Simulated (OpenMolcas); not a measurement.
Multiconfigurational calculation for Ni³⁺

System: Ni³⁺, among 6 point charges of −2 e at 1.88 Å, trigonal prism (D3h), axial distortion 0.88, whose field is part of the energies.
Method: state-averaged SS-CASPT2, IPEA shift 0.25, imaginary shift 0.1 hartree, closed shells 3s 3p correlated, active space 7 electrons in the shell 3d, basis ANO-RCC-VDZP, DKH2 scalar Hamiltonian, spin-orbit coupling by RASSI with atomic mean-field integrals (OpenMolcas).

**Input**
```
&GATEWAY
Coord
1

Ni 0.0 0.0 0.0
Basis=ANO-RCC-VDZP
Group=NoSym
NoMove
AngMom=0.0 0.0 0.0
AMFI
XField
6 Angstrom 0
1.287140 0.000000 1.370281 -2.000000
-0.643570 1.114696 1.370281 -2.000000
-0.643570 -1.114696 1.370281 -2.000000
1.287140 0.000000 -1.370281 -2.000000
-0.643570 1.114696 -1.370281 -2.000000
-0.643570 -1.114696 -1.370281 -2.000000
&SEWARD
&RASSCF
FileOrb=start.orb
Symmetry=1
Spin=4
nActEl=7 0 0
Inactive=9
Ras2=5
CIRoot=10 10 1
SDav=10
CIMx=300
Iter=120 100
PrWF=0.3
OrbListing=Nothing
MaxOrb=0
>>> COPY $Project.JobIph JOB001
&RASSCF
FileOrb=start.orb
Symmetry=1
Spin=2
nActEl=7 0 0
Inactive=9
Ras2=5
CIRoot=40 40 1
SDav=40
CIMx=300
Iter=120 100
PrWF=0.3
OrbListing=Nothing
MaxOrb=0
>>> COPY $Project.JobIph JOB002
&RASSI
NrOfJobIphs=2 10 40
1 2 3 4 5 6 7 8 9 10
1 2 3 4 5 6 7 8 9 10 11 12 13 14 15 16 17 18 19 20 21 22 23 24 25 26 27
28 29 30 31 32 33 34 35 36 37 38 39 40
IphNames
JOB001
JOB002
EJob
SpinOrbit
DIPRint=1.0
SOCoupling=1000.0
Subsets=2
Property=9
'ANGMOM' 1 'ANGMOM' 2 'ANGMOM' 3 'MLTPL  1' 1 'MLTPL  1' 2 'MLTPL  1' 3
'AMFI' 1 'AMFI' 2 'AMFI' 3
SOProperty=3
'ANGMOM' 1 'ANGMOM' 2 'ANGMOM' 3
>>> COPY JOB001 $Project.JobIph
&CASPT2
Multistate=10 1 2 3 4 5 6 7 8 9 10
NoMult
Frozen=5
IPEA=0.25
Imaginary=0.1
MaxIter=60
WThr=0.0 0.3 0.05
PrWF=0.5
NoMix
>>> COPY JOB002 $Project.JobIph
&CASPT2
Multistate=40 1 2 3 4 5 6 7 8 9 10 11 12 13 14 15 16 17 18 19 20 21 22
23 24 25 26 27 28 29 30 31 32 33 34 35 36 37 38 39 40
NoMult
Frozen=5
IPEA=0.25
Imaginary=0.1
MaxIter=60
WThr=0.0 0.3 0.05
PrWF=0.5
NoMix
```

The file start.orb holds starting orbitals from an earlier step. A driver script formed the levels outside the program, from RASSI's spin-orbit matrix and the CASPT2 energies (for multi-state variants, the effective Hamiltonian), averaged over the components of each term or state. The log and the time are those of the CASPT2 step.

Launched with:
```bash
OMP_NUM_THREADS=1 MOLCAS_MEM=1689 MOLCAS_PROJECT=a pymolcas a.inp > a.log  # once for each step of the input, in one work folder
```

**Log (extracts)**
```
--- CASPT2 ---
Orbital specifications:
      -----------------------

      Symmetry species                           1
                                                 a
      Frozen orbitals                            5
      Inactive orbitals                          4
      Active orbitals                            5
      Secondary orbitals                        20
      Deleted orbitals                           0
      Number of basis functions                 34
Type of calculation                        SS-CASPT2
      Fock operator                              state-specific
      IPEA shift                                 0.25
      Real shift                                 0.00
      Imaginary shift                            0.10
      The input orbitals will be transformed to quasi-canonical
Reference energy:       -1527.1129538554
      E2 (Non-variational):      -0.3725495893
      Shift correction:          -0.0000883166
      E2 (Variational):          -0.3726379059
      Total energy:           -1527.4855917613
      Residual norm:              0.0000002815
      Reference weight:           0.95092
      Contributions to the CASPT2 correlation energy
      Active & Virtual Only:         -0.1496531997
      One Inactive Excited:          -0.1657924369
      Two Inactive Excited:          -0.0571039527
Reference energy:       -1527.1129538553
      E2 (Non-variational):      -0.3721493102
      Shift correction:          -0.0000878361
      E2 (Variational):          -0.3722371462
      Total energy:           -1527.4851910016
      Residual norm:              0.0000002702
      Reference weight:           0.95104
      Contributions to the CASPT2 correlation energy
      Active & Virtual Only:         -0.1495410070
      One Inactive Excited:          -0.1655658570
      Two Inactive Excited:          -0.0570424462
::    CASPT2 Root  1     Total energy:  -1527.48559176
::    CASPT2 Root  2     Total energy:  -1527.48519100
::    CASPT2 Root  3     Total energy:  -1527.48125003
::    CASPT2 Root  4     Total energy:  -1527.48123853
::    CASPT2 Root  5     Total energy:  -1527.48106990
::    CASPT2 Root  6     Total energy:  -1527.46855601
::    CASPT2 Root  7     Total energy:  -1527.46855643
::    CASPT2 Root  8     Total energy:  -1527.39604264
::    CASPT2 Root  9     Total energy:  -1527.36489273
::    CASPT2 Root 10     Total energy:  -1527.36489150
--- CASPT2 ---
Orbital specifications:
      -----------------------

      Symmetry species                           1
                                                 a
      Frozen orbitals                            5
      Inactive orbitals                          4
      Active orbitals                            5
      Secondary orbitals                        20
      Deleted orbitals                           0
      Number of basis functions                 34
Type of calculation                        SS-CASPT2
      Fock operator                              state-specific
      IPEA shift                                 0.25
      Real shift                                 0.00
      Imaginary shift                            0.10
      The input orbitals will be transformed to quasi-canonical
Reference energy:       -1527.0209582751
      E2 (Non-variational):      -0.3825149251
      Shift correction:          -0.0000976078
      E2 (Variational):          -0.3826125329
      Total energy:           -1527.4035708081
      Residual norm:              0.0000006293
      Reference weight:           0.94915
      Contributions to the CASPT2 correlation energy
      Active & Virtual Only:         -0.1545194645
      One Inactive Excited:          -0.1680333197
      Two Inactive Excited:          -0.0599621409
Reference energy:       -1527.0209582746
      E2 (Non-variational):      -0.3825148889
      Shift correction:          -0.0000976110
      E2 (Variational):          -0.3826124999
      Total energy:           -1527.4035707746
      Residual norm:              0.0000006291
      Reference weight:           0.94915
      Contributions to the CASPT2 correlation energy
      Active & Virtual Only:         -0.1545195292
      One Inactive Excited:          -0.1680332283
      Two Inactive Excited:          -0.0599621314
::    CASPT2 Root  1     Total energy:  -1527.40357081
::    CASPT2 Root  2     Total energy:  -1527.40357077
::    CASPT2 Root  3     Total energy:  -1527.40065248
::    CASPT2 Root  4     Total energy:  -1527.39212196
::    CASPT2 Root  5     Total energy:  -1527.39212416
::    CASPT2 Root  6     Total energy:  -1527.38955915
::    CASPT2 Root  7     Total energy:  -1527.38714348
::    CASPT2 Root  8     Total energy:  -1527.38714998
::    CASPT2 Root  9     Total energy:  -1527.38420481
::    CASPT2 Root 10     Total energy:  -1527.38419068
::    CASPT2 Root 11     Total energy:  -1527.38078594
::    CASPT2 Root 12     Total energy:  -1527.38078594
::    CASPT2 Root 13     Total energy:  -1527.38072924
::    CASPT2 Root 14     Total energy:  -1527.38082207
::    CASPT2 Root 15     Total energy:  -1527.37887145
::    CASPT2 Root 16     Total energy:  -1527.37887132
::    CASPT2 Root 17     Total energy:  -1527.35508470
::    CASPT2 Root 18     Total energy:  -1527.35517853
::    CASPT2 Root 19     Total energy:  -1527.35041025
::    CASPT2 Root 20     Total energy:  -1527.35039587
::    CASPT2 Root 21     Total energy:  -1527.36819435
::    CASPT2 Root 22     Total energy:  -1527.33822712
::    CASPT2 Root 23     Total energy:  -1527.33823390
::    CASPT2 Root 24     Total energy:  -1527.33483423
::    CASPT2 Root 25     Total energy:  -1527.31613234
::    CASPT2 Root 26     Total energy:  -1527.31619559
::    CASPT2 Root 27     Total energy:  -1527.31630065
::    CASPT2 Root 28     Total energy:  -1527.31630082
::    CASPT2 Root 29     Total energy:  -1527.27390312
::    CASPT2 Root 30     Total energy:  -1527.27390471
```

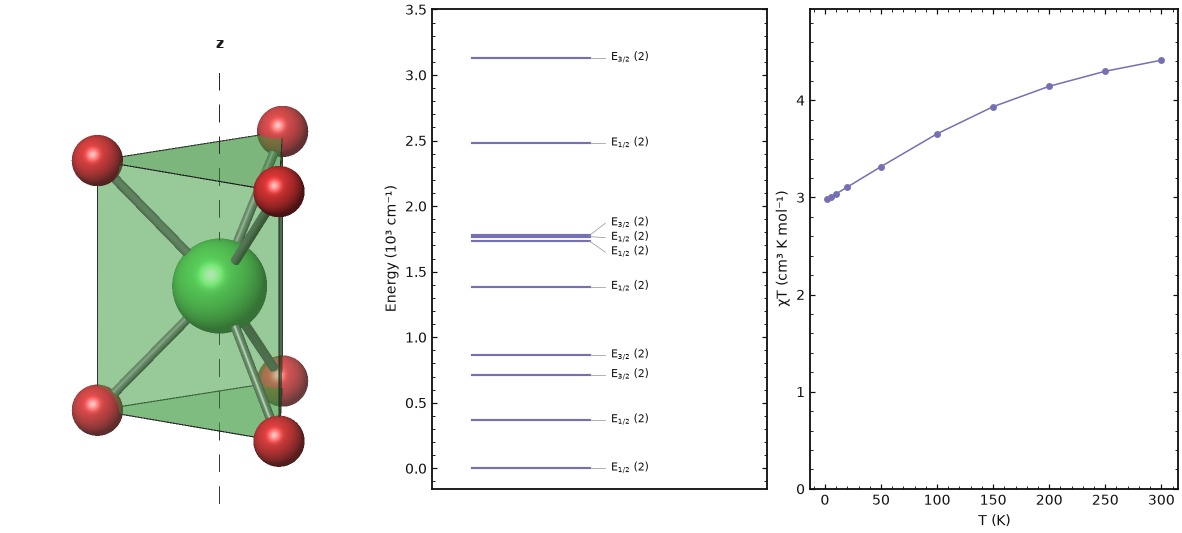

*Ni³⁺ (3d⁷) among 6 point charges of −2 e at 1.88 Å, arranged as: trigonal prism (D3h), axial distortion 0.88, with its levels and susceptibility. Labels give the representation in O, Td, D4 or D3 as the site allows (double group for half-integer spin) where it could be assigned and, in brackets, the degeneracy; spin-free states, where drawn, share the zero of the spin-orbit levels. Powder susceptibility by Van Vleck's formula.*

The ground level is E₁/₂, a Kramers doublet, 100 % from states of spin multiplicity 4. Its principal g values are 0.00, 0.00 and 9.74, easy-axis. The next level lies at 368 cm⁻¹ (E₁/₂). χT is 2.98 cm³ K mol⁻¹ at 2 K and 4.41 at 300 K, an effective moment of 5.94 μB.

**Summary**

- outcome: converged
- energy of the lowest spin-free term: −1527.48539 hartree
- energy of the lowest spin-orbit level: −1527.49005 hartree
- CASPT2 correlation energy: −0.3724 hartree
- largest spread among components of a term: 88.0 cm⁻¹
- lowest reference weight: 0.943
- hardware: 1 CPU thread, shared host
- wall time: 2.6 s

**Remarks**

The components of ⁴E, which symmetry makes degenerate, are split by 88 cm⁻¹ in CASPT2. This is an artefact; the levels of such states rest on averages and are uncertain by about as much. Caveats: point charges lack covalency, field too small at true ligand charges; small active space favours high spin, ground spin may be wrong.
